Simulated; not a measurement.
# SrZnAsF: ab initio molecular dynamics, part 2 of 2

The task, for SrZnAsF: follow short trajectories in a supercell.

DFT PBEsol, scalar-relativistic, plane waves, PAW. The steps go on from the part before.

## Step 6: The trajectory in numbers

Step by step (energy changes from step 0; pressure with its kinetic part):

```
time (fs)  T (K)  potential (meV/atom)  conserved (meV/atom)  pressure (GPa)
      0.0   1200                   0.0                  0.00            -4.8
      2.0   1199                   0.1                  0.00            -4.8
      4.0   1191                   1.1                  0.00            -4.7
      6.0   1176                   2.9                  0.00            -4.7
      8.0   1154                   5.5                  0.00            -4.5
     10.0   1126                   9.0                  0.00            -4.4
     12.0   1090                  13.3                  0.01            -4.3
     14.0   1050                  18.2                  0.01            -4.1
     16.0   1004                  23.7                  0.02            -3.9
     18.0    955                  29.7                  0.03            -3.7
     20.0    902                  36.1                  0.03            -3.6
     22.0    848                  42.6                  0.04            -3.4
     24.0    794                  49.2                  0.05            -3.1
     26.0    741                  55.7                  0.06            -2.9
     28.0    690                  61.8                  0.07            -2.8
     30.0    643                  67.6                  0.08            -2.6
     32.0    599                  72.9                  0.08            -2.4
     34.0    560                  77.6                  0.08            -2.2
     36.0    526                  81.7                  0.08            -2.1
     38.0    497                  85.2                  0.08            -1.9
     40.0    473                  88.2                  0.08            -1.8
     42.0    453                  90.6                  0.07            -1.7
     44.0    437                  92.6                  0.07            -1.6
     46.0    424                  94.1                  0.07            -1.6
     48.0    415                  95.2                  0.07            -1.5
     50.0    409                  95.9                  0.07            -1.4
     52.0    406                  96.3                  0.06            -1.4
     54.0    405                  96.4                  0.06            -1.4
     56.0    406                  96.3                  0.06            -1.4
     58.0    410                  95.8                  0.06            -1.4
     60.0    415                  95.2                  0.06            -1.4
     62.0    422                  94.3                  0.06            -1.4
     64.0    431                  93.3                  0.06            -1.4
     66.0    440                  92.1                  0.05            -1.4
```

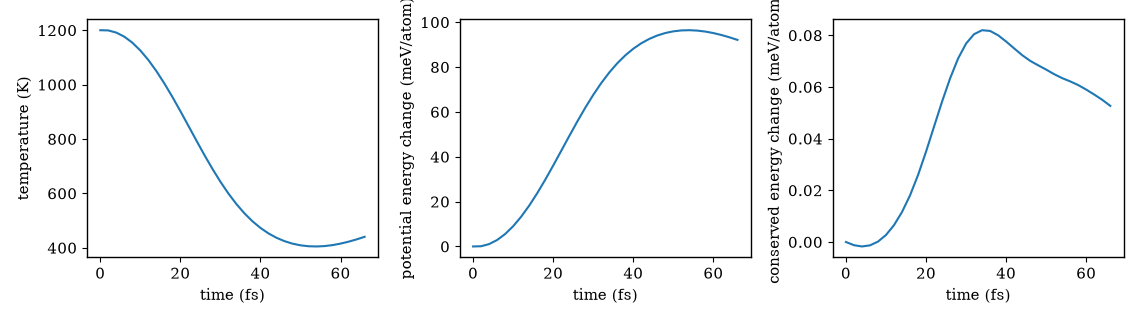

Traces against time.

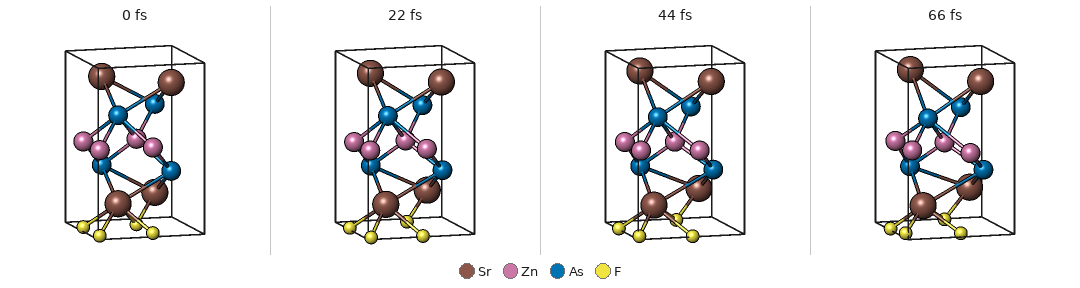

Four frames. Bonds are those of the first frame, kept until they stretch by 40 %. Each atom of the cell is drawn once.

Frames as positions (Å) and forces (eV/Å):

```xyz
16
Lattice="4.209 -4.209 0.000 4.209 4.209 0.000 0.000 0.000 9.296" Properties=species:S:1:pos:R:3:forces:R:3 pbc="T T T" time_fs=44.0 T_K=437
Sr    4.157   -2.135    7.929    0.328    0.710   -0.528
Sr    4.242    2.232    8.150    0.111   -1.060   -1.013
Sr    1.942    0.166    1.364    1.089   -0.521    0.086
Sr    6.437   -0.189    1.642   -0.761    0.974   -0.565
Zn    2.047    1.981    4.634    0.408    0.384    0.769
Zn    2.200   -2.464    4.491    0.123    1.887   -0.911
Zn    0.050   -0.049    4.618    0.058   -0.334    0.285
Zn    4.208    0.095    4.481   -0.252   -0.472    0.537
As    4.425   -2.119    3.105   -1.495   -0.018   -0.408
As    3.985    2.082    3.041    1.227    0.136   -0.127
As    2.115    0.024    6.126    0.021   -0.245   -0.095
As    6.226    0.192    6.088    0.073   -1.516    0.837
F     2.093    2.365   -0.095   -0.086   -0.729    0.186
F     2.184   -2.049   -0.187   -0.147    0.310    0.751
F     0.022    0.033   -0.028   -0.088    0.464    0.394
F     4.401    0.106    0.207   -0.609    0.029   -0.198
16
Lattice="4.209 -4.209 0.000 4.209 4.209 0.000 0.000 0.000 9.296" Properties=species:S:1:pos:R:3:forces:R:3 pbc="T T T" time_fs=66.0 T_K=440
Sr    4.150   -2.102    7.932    0.089    0.771   -0.557
Sr    4.266    2.218    8.221    0.131   -0.429   -0.628
Sr    1.934    0.212    1.330    1.446   -0.689    0.534
Sr    6.450   -0.217    1.706   -0.909    1.068   -0.752
Zn    2.053    1.955    4.695    0.171    0.815    0.299
Zn    2.254   -2.486    4.348   -0.036    1.306   -0.138
Zn    0.080   -0.104    4.631   -0.083   -0.253    0.164
Zn    4.184    0.102    4.448   -0.136   -0.569    0.512
As    4.419   -2.129    3.099   -1.196    0.037   -0.170
As    3.970    2.083    3.026    1.300    0.082   -0.026
As    2.122    0.017    6.054    0.038   -0.649    0.523
As    6.190    0.178    6.058    0.199   -0.862    0.477
F     2.048    2.241   -0.085    0.201    0.002    0.156
F     2.216   -1.924   -0.041   -0.411    0.146    0.270
F     0.021    0.261    0.118   -0.684   -0.746   -0.363
F     4.287    0.160    0.251   -0.117   -0.030   -0.303
```

Pair distribution functions g(r) over the second half, up to half the cell's height:

```
r (Å)  As-Zn  F-Sr  F-F  Zn-Zn
 2.15    0.0   0.0  0.0    0.0
 2.25    2.9   3.2  0.0    0.0
 2.35    2.8  10.5  0.0    0.0
 2.45    6.1   9.5  0.0    0.0
 2.55    8.3   6.8  0.0    0.0
 2.65   11.9   5.6  0.0    0.0
 2.75    1.4   4.1  3.3    8.7
 2.85    3.8   0.0  6.4    8.1
```

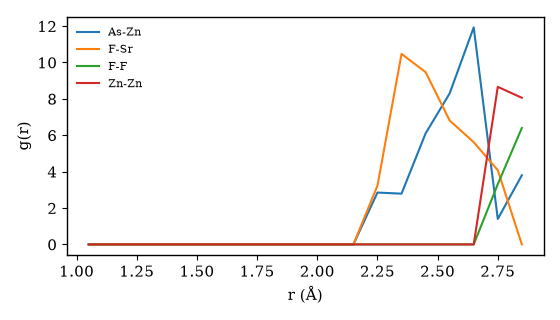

Pair distribution functions, second half of the run.

## Step 7: The last frame on a finer mesh

Contents of input.yaml:

```yaml
crystal:
  lattice:
    - [4.2086003344, -4.2086003344, 0.0]
    - [4.2086003344, 4.2086003344, 0.0]
    - [0.0, 0.0, 9.295603793]
  atoms:
    - { symbol: Sr, position: [0.742752835, 0.2432656871, 0.8532840817] }
    - { symbol: Sr, position: [0.2433800562, 0.7703611795, 0.8844401891] }
    - { symbol: Sr, position: [0.204615255, 0.2549964961, 0.143128635] }
    - { symbol: Sr, position: [0.7920642851, 0.7404083314, 0.1835728478] }
    - { symbol: Zn, position: [0.0116998767, 0.4761451224, 0.5051123061] }
    - { symbol: Zn, position: [0.5631095241, 0.9724752979, 0.467795656] }
    - { symbol: Zn, position: [0.021859706, 0.9971469604, 0.498220815] }
    - { symbol: Zn, position: [0.4850760974, 0.5091948785, 0.4785215887] }
    - { symbol: As, position: [0.7778856077, 0.2721171607, 0.3334350556] }
    - { symbol: As, position: [0.224195802, 0.7190387114, 0.3255475151] }
    - { symbol: As, position: [0.2501123535, 0.254121559, 0.6512807909] }
    - { symbol: As, position: [0.7141910283, 0.7565875702, 0.6517017386] }
    - { symbol: F, position: [0.97702671, 0.5095074373, 0.9908829958] }
    - { symbol: F, position: [0.4917927825, 0.0346812756, 0.995618168] }
    - { symbol: F, position: [0.9714609452, 0.0334684662, 0.0126761665] }
    - { symbol: F, position: [0.4902388991, 0.5283244433, 0.0269569664] }
basis:
  ecutwfc: 420
kpoints:
  mp_grid: { grid: [6, 6, 4] }
hamiltonian:
  xc: pbesol
scf:
  occupations: { method: fermi_dirac, width: 0.1034 }
output:
  forces: true
  stress: true
  eigenvalues: true
  populations: true
```

Run with:

```console
$ dft run input.yaml --threads 4 --pin off --max-ram 5120MiB --backend cpu --events-out ev --progress --plain --runs-dir out
```

Log:

```text
Warning: RAYON_NUM_THREADS=4 ignored (pool sized by the plan → 4); use --threads N
Engine: dft, x86_64-unknown-linux-gnu
Pseudopotentials: kind: paw
Pseudopotential: Sr, paw, valence charge 10, recommended cutoff 420 eV (normal), Sr.paw
Pseudopotential: Zn, paw, valence charge 12, recommended cutoff 420 eV (normal), Zn.paw
Pseudopotential: As, paw, valence charge 15, recommended cutoff 420 eV (normal), As.paw
Pseudopotential: F, paw, valence charge 7, recommended cutoff 420 eV (normal), F.paw
Functional definition: PBEsol
  exchange = pbesol_x
  correlation = pbesol_c
Crystal: 16 atoms, lattice volume = 329.293 Å³
Basis set: ecut = 420 eV, 6375 PW (Γ), exchange–correlation on 80×80×128 points (8 copies of the dense FFT grid, shifted against one another)
Bands: 106, of which v1, the nominal top of the filled ones, is band 88 counted from 1 (87 counted from 0)
Symmetry: 1 space group operations
Space group: P1 (ITA 1), of the structure as read, at distance tolerance 6.9e-5 Å
k-points: 76 of 144 (time reversal used)
Non-local potential: Sr, projectors of the file, l = 0: 3, l = 1: 2, l = 2: 2
Non-local potential: Zn, projectors of the file, l = 0: 2, l = 1: 2, l = 2: 3, l = 3: 1
Non-local potential: As, projectors of the file, l = 0: 2, l = 1: 2, l = 2: 3, l = 3: 1
Non-local potential: F, projectors of the file, l = 0: 2, l = 1: 2, l = 2: 1
PAW form: soft (Blöchl's): semilocal exchange-correlation on the pseudo side does not see the compensation charge
PAW frozen core: Sr, regenerated for the run's functional, and the local potential with it (the file was generated under x = pbe(κ = 0.804, μ = 0.2195149727645171), c = pbe(β = 0.06672455060314922))
PAW frozen core: Zn, regenerated for the run's functional, and the local potential with it (the file was generated under x = pbe(κ = 0.804, μ = 0.2195149727645171), c = pbe(β = 0.06672455060314922))
PAW frozen core: As, regenerated for the run's functional, and the local potential with it (the file was generated under x = pbe(κ = 0.804, μ = 0.2195149727645171), c = pbe(β = 0.06672455060314922))
PAW frozen core: F, regenerated for the run's functional, and the local potential with it (the file was generated under x = pbe(κ = 0.804, μ = 0.2195149727645171), c = pbe(β = 0.06672455060314922))
PAW one-centre angular grid: Sr, 110 points (default); XC on 64 Gauss nodes
PAW one-centre angular grid: Zn, 590 points (default); XC on 64 Gauss nodes
PAW one-centre angular grid: As, 590 points (default); XC on 64 Gauss nodes
PAW one-centre angular grid: F, 110 points (default); XC on 64 Gauss nodes
Initial density: superposition of atomic densities (neutral atoms: chi_scale 0, normalization atom), corrected by the library's trained network
Initial wavefunctions: pseudopotential atomic-orbital guess
Functional: x = pbesol(κ = 0.804, μ = 0.12345679012345678), c = pbesol(β = 0.046)
SCF iter   1: F=—  HF=-49563.666627 eV  |F-HF|=—  |Δ(HF+E_count)|=         —  Δρ=7.56e-3  dr2=1.37e-1  ethr=1.77e-3  ⟨swp⟩=9.5  Hψ=40299  notcnv=0  defer=35
preconditioner: auto → Resta (q_TF=auto, 2.458 Å⁻¹)  ε∞=4.7  [insulator: Δε(μ)=0.411 eV  Ē_g=11.705 eV  σ=0.103 eV  W_gap=0.71  n_scr=90 (ndim 8)  ℏωp=22.4 eV  f_vac=0.025  D(μ)=0.20/eV (n_scr^D=0)  ε∞_Penn≈4.7]
SCF iter   2: F=—  HF=-49563.628978 eV  |F-HF|=—  |Δ(HF+E_count)|=   3.76e-2  Δρ=1.82e-3  dr2=1.22e-2  ethr=7.78e-5  ⟨swp⟩=2.0  Hψ=14289  notcnv=0  defer=141
SCF iter   3: F=—  HF=-49563.627708 eV  |F-HF|=—  |Δ(HF+E_count)|=   1.27e-3  Δρ=9.84e-4  dr2=4.46e-3  ethr=6.95e-6  ⟨swp⟩=2.0  Hψ=11043  notcnv=0  defer=141
SCF iter   4: F=—  HF=-49563.627764 eV  |F-HF|=—  |Δ(HF+E_count)|=   5.58e-5  Δρ=6.21e-4  dr2=8.33e-4  ethr=2.53e-6  ⟨swp⟩=2.0  Hψ=11270  notcnv=0  defer=141
SCF iter   5: F=—  HF=-49563.627422 eV  |F-HF|=—  |Δ(HF+E_count)|=   3.42e-4  Δρ=1.44e-4  dr2=7.00e-5  ethr=4.73e-7  ⟨swp⟩=2.0  Hψ=11182  notcnv=0  defer=141
SCF iter   6: F=—  HF=-49563.627424 eV  |F-HF|=—  |Δ(HF+E_count)|=   2.27e-6  Δρ=7.56e-5  dr2=1.46e-5  ethr=3.98e-8  ⟨swp⟩=2.0  Hψ=12355  notcnv=0  defer=144
SCF iter   7: F=—  HF=-49563.627427 eV  |F-HF|=—  |Δ(HF+E_count)|=   2.58e-6  Δρ=2.22e-5  dr2=1.36e-6  ethr=8.27e-9  ⟨swp⟩=2.0  Hψ=12411  notcnv=0  defer=146
SCF iter   8: F=—  HF=-49563.627427 eV  |F-HF|=—  |Δ(HF+E_count)|=   3.17e-7  Δρ=1.29e-5  dr2=4.03e-7  ethr=7.75e-10  ⟨swp⟩=2.0  Hψ=12576  notcnv=0  defer=147
```

It took 56 s on 4 threads of an x86-64 CPU, shared host.

Time ran out before the run ended; nothing from it is used below.

## Step 8: Results

What follows sums up all 2 parts.

| quantity | value |
| --- | --- |
| mean temperature, second half (1200 K run) | 443 K, spread 45 K |
| mean pressure, second half (1200 K run) | -1.6 GPa |
| mean potential energy above the perfect cell (1200 K run) | 115 meV/atom |
| mean square move, first to last frame (1200 K run) | As 0.05, F 0.05, Sr 0.09, Zn 0.10 Å² |
| largest change of the conserved energy (1200 K run) | 0.08 meV/atom |

Over the second half of the 1200 K run the temperature averages 443 K, with a standard deviation of 45 K; without a thermostat part of the starting kinetic energy has gone into potential energy. The conserved energy moves by 0.08 meV/atom, 0.1 % of the kinetic energy at the starting temperature, which is small. Among the stored frames no atom gets farther than 0.5 Å from its first place (drift of the whole removed), against a shortest distance of 2.54 Å, so within this short run the atoms stay near their sites. Runs this short are not equilibrated, so the means are rough.
